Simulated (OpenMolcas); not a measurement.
V⁴⁺: multiconfigurational calculation

V⁴⁺, among 6 point charges of −2 e at 2.14 Å, octahedron (Oh), whose field is part of the energies. Computed at this level: state-averaged SS-CASPT2, IPEA shift 0.25, imaginary shift 0.1 hartree, closed shells 3s 3p correlated, active space 1 electron in the shell 3d, basis ANO-RCC-VTZP, DKH2 scalar Hamiltonian, spin-orbit coupling by RASSI with atomic mean-field integrals (OpenMolcas).

The input:
```
&GATEWAY
Coord
1

V 0.0 0.0 0.0
Basis=ANO-RCC-VTZP
Group=XYZ
NoMove
AngMom=0.0 0.0 0.0
AMFI
XField
3 Angstrom 0
2.140000 0.000000 0.000000 -2.000000
0.000000 2.140000 0.000000 -2.000000
0.000000 0.000000 2.140000 -2.000000
&SEWARD
&RASSCF
FileOrb=start.orb
Symmetry=1
Spin=2
nActEl=1 0 0
Inactive=3 6
Ras2=5 0
CIRoot=5 5 1
SDav=5
CIMx=300
Iter=120 100
PrWF=0.3
OrbListing=Nothing
MaxOrb=0
>>> COPY $Project.JobIph JOB001
&RASSI
NrOfJobIphs=1 5
1 2 3 4 5
IphNames
JOB001
EJob
SpinOrbit
DIPRint=1.0
SOCoupling=1000.0
Subsets=2
Property=9
'ANGMOM' 1 'ANGMOM' 2 'ANGMOM' 3 'MLTPL  1' 1 'MLTPL  1' 2 'MLTPL  1' 3
'AMFI' 1 'AMFI' 2 'AMFI' 3
SOProperty=3
'ANGMOM' 1 'ANGMOM' 2 'ANGMOM' 3
>>> COPY JOB001 $Project.JobIph
&CASPT2
Multistate=5 1 2 3 4 5
NoMult
Frozen=2 3
IPEA=0.25
Imaginary=0.1
MaxIter=60
WThr=0.0 0.3 0.05
PrWF=0.5
NoMix
```

The file start.orb holds starting orbitals from an earlier step. A driver script formed the levels outside the program, from RASSI's spin-orbit matrix and the CASPT2 energies (for multi-state variants, the effective Hamiltonian), averaged over the components of each term or state. The log and the time are those of the CASPT2 step.

Hardware: 1 thread of Arm Neoverse V1, 24 GiB of memory available, shared host.

Run as:
```bash
OMP_NUM_THREADS=1 MOLCAS_MEM=1689 MOLCAS_PROJECT=a pymolcas a.inp > a.log  # once for each step of the input, in one work folder
```

The program's output (extracts):
```
--- CASPT2 ---
Orbital specifications:
      -----------------------

      Symmetry species                           1   2
                                                ag  au
      Frozen orbitals                            2   3
      Inactive orbitals                          1   3
      Active orbitals                            5   0
      Secondary orbitals                        22  23
      Deleted orbitals                           0   0
      Number of basis functions                 30  29
Type of calculation                        SS-CASPT2
      Fock operator                              state-specific
      IPEA shift                                 0.25
      Real shift                                 0.00
      Imaginary shift                            0.10
      The input orbitals will be transformed to quasi-canonical
Reference energy:        -956.5717202590
      E2 (Non-variational):      -0.2666215582
      Shift correction:          -0.0000711922
      E2 (Variational):          -0.2666927505
      Total energy:            -956.8384130095
      Residual norm:              0.0000000406
      Reference weight:           0.96101
      Contributions to the CASPT2 correlation energy
      Active & Virtual Only:         -0.0000000000
      One Inactive Excited:          -0.0569913412
      Two Inactive Excited:          -0.2096302170
Reference energy:        -956.5717202590
      E2 (Non-variational):      -0.2666115750
      Shift correction:          -0.0000711682
      E2 (Variational):          -0.2666827432
      Total energy:            -956.8384030022
      Residual norm:              0.0000000406
      Reference weight:           0.96102
      Contributions to the CASPT2 correlation energy
      Active & Virtual Only:         -0.0000000000
      One Inactive Excited:          -0.0569808438
      Two Inactive Excited:          -0.2096307311
::    CASPT2 Root  1     Total energy:   -956.83841301
::    CASPT2 Root  2     Total energy:   -956.83840300
::    CASPT2 Root  3     Total energy:   -956.83850725
::    CASPT2 Root  4     Total energy:   -956.82444452
::    CASPT2 Root  5     Total energy:   -956.82453038
```

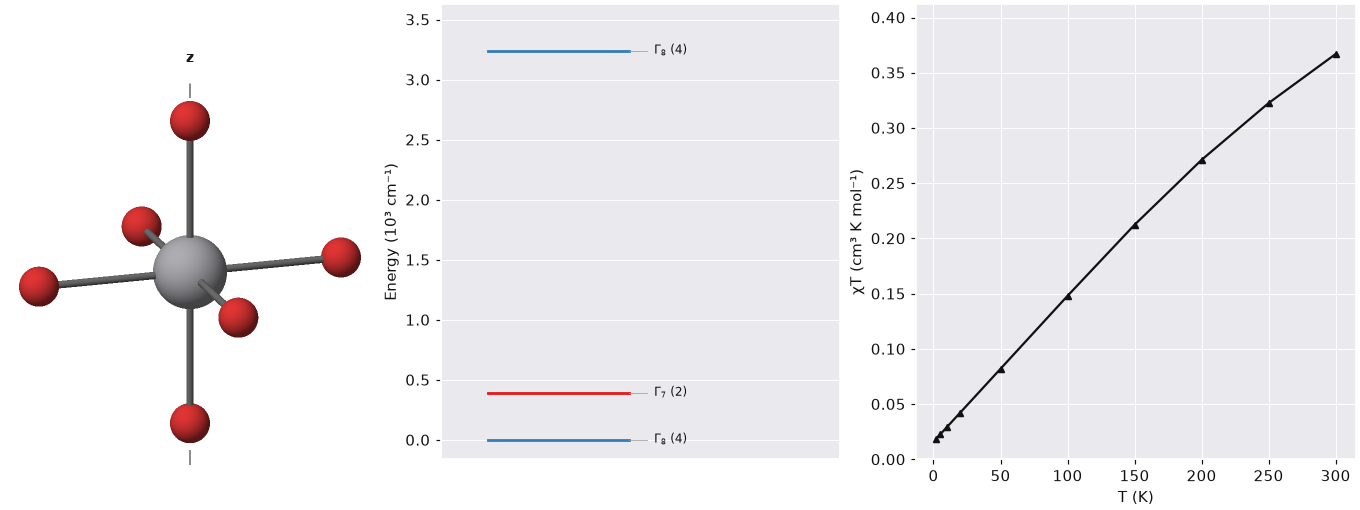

*V⁴⁺ (3d) among 6 point charges of −2 e at 2.14 Å, arranged as: octahedron (Oh), with its levels and susceptibility. Labels give the representation in O, Td, D4 or D3 as the site allows (double group for half-integer spin) where it could be assigned and, in brackets, the degeneracy; spin-free states, where drawn, share the zero of the spin-orbit levels. Powder susceptibility by Van Vleck's formula.*

The ground level is Γ₈, 4-fold degenerate, 100 % from states of spin multiplicity 2. The next level lies at 390 cm⁻¹ (Γ₇). χT is 0.0187 cm³ K mol⁻¹ at 2 K and 0.367 at 300 K, an effective moment of 1.71 μB.

Key numbers:

- outcome: converged
- energy of the lowest spin-free term: −956.83844 hartree
- energy of the lowest spin-orbit level: −956.83912 hartree
- CASPT2 correlation energy: −0.2667 hartree
- largest spread among components of a term: 22.9 cm⁻¹
- lowest reference weight: 0.961
- wall time: 0.72 s

Notes:

Caveats: point charges lack covalency, field too small at true ligand charges.
